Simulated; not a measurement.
# Relaxation around Tl on the Ca site in CaF₂

Tl on the Ca site in CaF₂, a crystal with space group Fm3̄m: neutral, in a supercell of 81 atoms whose total spin moment was set to 1 μB. The atoms were relaxed with PBEsol.

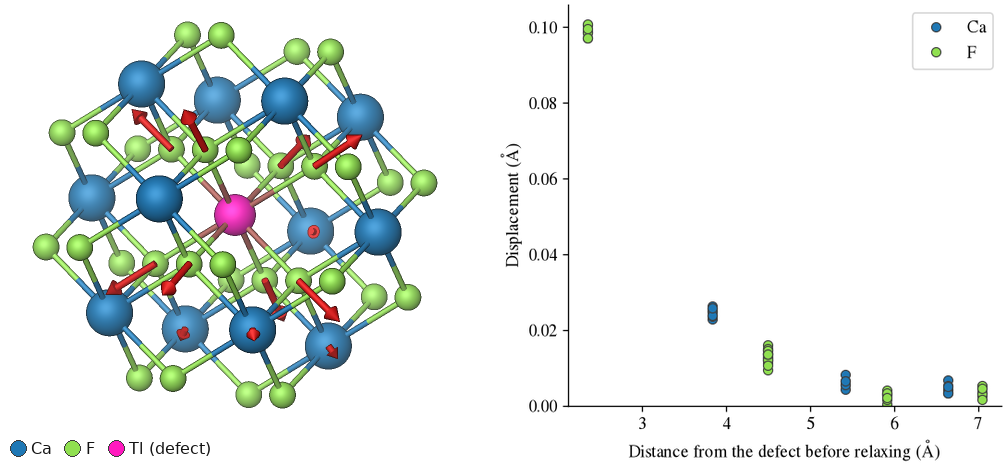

Left: the surroundings of the defect before relaxing, with arrows 15 times as long as the displacements. Right: how far each other atom moves.

The nearest neighbours of the Tl atom are eight F. Their distance from it grows from 2.35 to 2.45 Å on average. The largest displacement of another atom is 0.10 Å; beyond 5.7 Å, half the shortest distance between a defect and its periodic image, no atom moves by more than 0.01 Å.

The run (relaxation of atoms, PBEsol, spin-polarised, Ca26TlF54, 81 atoms, k-mesh 1×1×1, cutoff 420 eV) took 3.5 min on 4 threads of Arm Neoverse V1, shared host.
